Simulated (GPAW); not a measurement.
**Optical response of a layer of TePtSe (model structure)**

A sheet has no bulk dielectric constant, so the results for TePtSe (model structure) are given per area. The cell was made here by substitution or stacking, whether or not such a phase is known. The cell given below was relaxed beforehand with the unnamed code.

Method: DFT, LDA, plane-wave PAW (GPAW data sets), scalar-relativistic, RPA, optical limit, in GPAW 26.7.0.

### 1. The starting structure

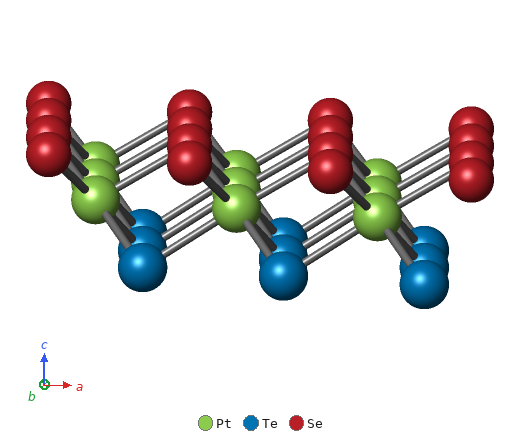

Start, viewed nearly edge on; platinum green, tellurium blue, selenium red. 3×3×1 cells are drawn. Bonds to atoms that aren't drawn are left out. Some periodic images of atoms are drawn too.

The cell holds 3 atoms: 1 Pt, 1 Te and 1 Se. Its edges and angles: a = 3.811 Å, b = 3.811 Å, c = 18.601 Å, α = 90.0°, β = 90.0°, γ = 120.0°. The Te of the upper face replaced by Se in a single layer of Te2Pt. Vacuum lies along c.

Structure file:

```
Pt Te Se
1.0
     3.81132    0.00000    0.00000
    -1.90566    3.30070    0.00000
     0.00000    0.00000   18.60050
Pt Te Se
1 1 1
Direct
  0.33333 0.66667 0.50343
  0.66667 0.33333 0.42843
  0.00000 0.00000 0.57157
```

### 2. Bands for the response

The response needs many more empty bands than the density does.

This step: DFT, LDA, plane-wave PAW (GPAW data sets), scalar-relativistic, bands at fixed density (GPAW 26.7.0).

Input file nscf.py:

```python
from ase.dft.bandgap import bandgap
from gpaw import GPAW, FermiDirac

calc = GPAW('gs.gpw').fixed_density(kpts={'size': (18, 18, 1), 'gamma': True}, nbands=39, convergence={'bands': 33},
                                    occupations=FermiDirac(0.001), txt='nscf.txt')
print('gap (eV)', bandgap(calc, output=None)[0])
print('direct gap (eV)', bandgap(calc, direct=True, output=None)[0])
calc.write('full.gpw', mode='all')
```

The run is started by

```bash
OMP_NUM_THREADS=1 python nscf.py
```

Numbers of over 12 decimals in the logs are rounded to 6 here.

Log:

```text
Diagonalizing LCAO Hamiltonian
Converting LCAO to pw mode
convergence criteria:
- Maximum integral of absolute [eigenst]ate change: 4e-08 eV^2 / valence electron
maximum number of iterations: 150

SCF iterations
|iter     |      energy | eigst |  dens |
|iter:   1||             | +2.98 |       |
|iter:   2||             | +1.40 |       |
|iter:   3||             | +0.33 |       |
|iter:   4||             | -0.58 |       |
|iter:   5||             | -1.47 |       |
|iter:   6||             | -2.18 |       |
|iter:   7||             | -2.89 |       |
|iter:   8||             | -3.48 |       |
|iter:   9||             | -4.07 |       |
|iter:  10||             | -4.76 |       |
|iter:  11||             | -5.43 |       |
|iter:  12||             | -6.07 |       |
|iter:  13||             | -6.74 |       |
|iter:  14||             | -7.29 |       |
|iter:  15||             | -7.72c|       |
SCF steps: 15
  __  _  _
 | _ |_)|_||  |
 |__||  | ||/\| - 26.7.0

Versions:
  Python: 3.12.14
  ASE:    3.29.0
  Numpy:  2.5.5
  Scipy:  1.18.1
  Libxc:  7.0.0

Input parameters:
  mode=PW(ecut=450.000000),
  convergence={'bands': 33},
  gpts=array([20, 20, 96]),
  kpts=MonkhorstPack(size=(18, 18, 1), gamma=True),
  maxiter=150,
  nbands=39,
  occupations=Occupations(name='fermi-dirac', width=0.001, fixmagmom=False),
  parallel={},
  xc=XC(name='LDA')

--- standard output ---
gap (eV) 0.971850
direct gap (eV) 1.218613
```

Wall time 2.1 min (1 thread of Arm Neoverse V2, shared host); peak memory 0.36 GiB.

This step gave:

* gap on the k-mesh: 0.9718 eV
* direct gap on the mesh: 1.219 eV

### 3. Dielectric function, RPA

Transitions between filled and empty bands, summed over the zone, give the optical response, so mesh, band count and broadening shape it.

The induced potential is part of this response.

This step: DFT, LDA, plane-wave PAW (GPAW data sets), scalar-relativistic, RPA, optical limit (GPAW 26.7.0).

Input file df.py:

```python
from gpaw.response.df import DielectricFunction

df = DielectricFunction('full.gpw', frequencies={'type': 'nonlinear', 'domega0': 0.03, 'omega2': 8},
                        ecut=80,
                        eta=0.1,
                        nbands=33,
                        truncation='2D',
                        txt='df.txt')
for direction in ['x', 'z']:
    df.get_polarizability(xc='RPA', direction=direction, filename=f'df_{direction}.csv')
```

The run is started by

```bash
OMP_NUM_THREADS=1 python df.py
```

Log:

```text
Using integrator: PointIntegrator
NonLinearFrequencyDescriptor(from 0.000 to 66.562 eV, 500 points)
Nonperiodic BCs:  [False False  True]
Using integrator: PointIntegrator
NonLinearFrequencyDescriptor(from 0.000 to 66.562 eV, 500 points)
Nonperiodic BCs:  [False False  True]

Calculating chi0 body with:
    Ground state adapter containing:
    Number of spins: 1
    Number of kpoints: 324
    Number of irreducible kpoints: 37
    Number of completely occupied states: 14
    Number of partially occupied states: 14

    Linear response parametrization:
    q_c: [0.0, 0.0, 0.0]
    Number of frequency points: 500
    Planewave cutoff: 80.0
    Number of bands: 33
    Number of planewaves: 381
    Broadening (eta): 0.1

Integrating chi0 body.

Symmetries of q_c:
    Direct symmetries (Uq -> q): 6
    Indirect symmetries (TUq -> q): 6
In total 12 allowed symmetries.

37 groups of equivalent kpoints. 88.580247% reduction.

Integral kind: spectral function

Calculating chi0 optical extensions with:
    Ground state adapter containing:
    Number of spins: 1
    Number of kpoints: 324
    Number of irreducible kpoints: 37
    Number of completely occupied states: 14
    Number of partially occupied states: 14

    Linear response parametrization:
    Number of frequency points: 500
    Planewave cutoff: 80.0
    Number of bands: 33
    Number of planewaves: 381
    Broadening (eta): 0.1
Integrating chi0 head and wings.

Symmetries of q_c:
    Direct symmetries (Uq -> q): 6
    Indirect symmetries (TUq -> q): 6
In total 12 allowed symmetries.

37 groups of equivalent kpoints. 88.580247% reduction.

Integral kind: spectral function wings
```

Elapsed: 82 s, on 1 thread; peak memory 3.6 GiB.

This step gave:

```
static polarisability along x : 8.723 Å
```

The absorbance of the free sheet, E ∥ x has structure finer than the step of the table below, so its rows give means over 0.5 eV, whole bins alone (the curve runs from 0 to 9.55 eV). Peaks (eV: height): 1.56: 13.1, 1.84: 11.8, 2.86: 10.8, 5.77: 15.5, 6.66: 15.2.

Sum at mesh points, not converged in k; values under the direct gap are tails of Lorentzian lines. Table of absorbance of the free sheet, E ∥ x by photon energy; means over each step:

| photon energy (eV) | absorbance of the free sheet, E ∥ x (%) |
| --- | --- |
| 0.5 | 0.114 |
| 1.0 | 1.68 |
| 1.5 | 10.3 |
| 2.0 | 9.87 |
| 2.5 | 8.72 |
| 3.0 | 9.65 |
| 3.5 | 8.63 |
| 4.0 | 7.71 |
| 4.5 | 6.20 |
| 5.0 | 8.78 |
| 5.5 | 12.7 |
| 6.0 | 14.2 |
| 6.5 | 13.5 |
| 7.0 | 10.4 |
| 7.5 | 7.34 |
| 8.0 | 5.73 |
| 8.5 | 4.97 |
| 9.0 | 6.20 |

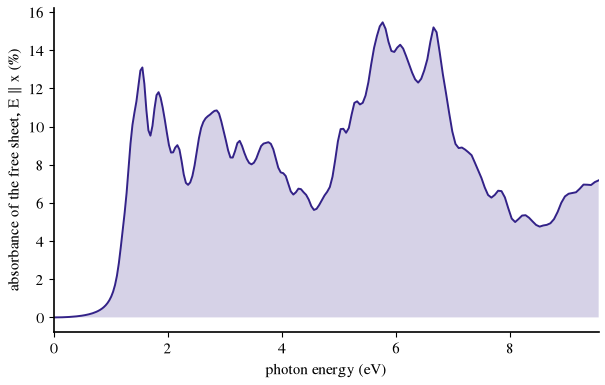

Absorbance of the free sheet, E ∥ x, plotted against photon energy.

The Im polarisability per area has structure finer than the step of the table below, so its rows give means over 0.5 eV, whole bins alone (the curve runs from 0 to 9.55 eV). Peaks (eV: height): E ∥ x 1.52: 15.4, 2.66: 6.89, 5.77: 5.02; E ∥ z 2.28: 0.0554, 3.89: 0.0648, 7.32: 0.140, 7.79: 0.138.

Sum at mesh points, not converged in k; values under the direct gap are tails of Lorentzian lines. Im polarisability per area against photon energy; means over each step:

| photon energy (eV) | E ∥ x (Å) | E ∥ z (Å) |
| --- | --- | --- |
| 0.5 | 0.319 | 7.0e-4 |
| 1.0 | 2.48 | 0.00227 |
| 1.5 | 12.2 | 0.0105 |
| 2.0 | 8.77 | 0.0331 |
| 2.5 | 6.00 | 0.0487 |
| 3.0 | 5.66 | 0.0303 |
| 3.5 | 4.25 | 0.0360 |
| 4.0 | 3.31 | 0.0550 |
| 4.5 | 2.32 | 0.0409 |
| 5.0 | 3.03 | 0.0686 |
| 5.5 | 4.18 | 0.0909 |
| 6.0 | 4.37 | 0.107 |
| 6.5 | 3.79 | 0.125 |
| 7.0 | 2.63 | 0.130 |
| 7.5 | 1.67 | 0.124 |
| 8.0 | 1.20 | 0.129 |
| 8.5 | 0.969 | 0.114 |
| 9.0 | 1.15 | 0.111 |

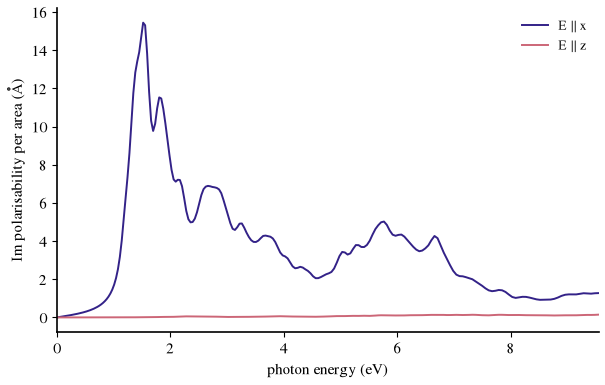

Im polarisability per area against photon energy.

### 4. Summary of results

| Quantity | Value |
| --- | --- |
| static polarisability along x | 8.72 Å |

What this shows: At this level (LDA, RPA) the TePtSe sheet has a static in-plane polarisability of 8.72 Å and absorbs 8.1 % of green light at normal incidence. On the mesh the gap is 0.97 eV and the least direct gap 1.22 eV, so on this mesh the band edges lie at different points. Excitons and phonon-assisted transitions are missing; LDA gaps are as a rule too small, which pulls the onset down and the polarisability up. Spin-orbit coupling is left out although heavy atoms are present. The curves end at 10 eV, about where the summed bands run out. GPAW gives the polarisability directly, with the Coulomb interaction cut off across the sheet. In this version of GPAW the matrix elements of the optical limit are incomplete, which can lower ε − 1 by up to a tenth where first-row anions or d states rule, and shift it by more in d metals. The sum runs over mesh points 0.11 Å⁻¹ apart with no interpolation, so peaks are partly noise of the mesh; over so small a direct gap single mesh points weigh heavily, so ε∞, n and their changes from run to run can be far off. Besides steps told in other documents, this task had 1 run with a known fault of program or setting; those not told in a step above aren't shown.

[Machine, clock and banner lines and Python warnings are left out of the logs.]

[Logs are printed without paths, hosts, clocks, repeated set-up lines and the standing remarks that a program may print on its own settings, such as how far it seeks lower states.]

[Hosts, paths, dates, database ids (printed as entryN), source tags and the programs' standing remarks are cut or masked in the printed files.]
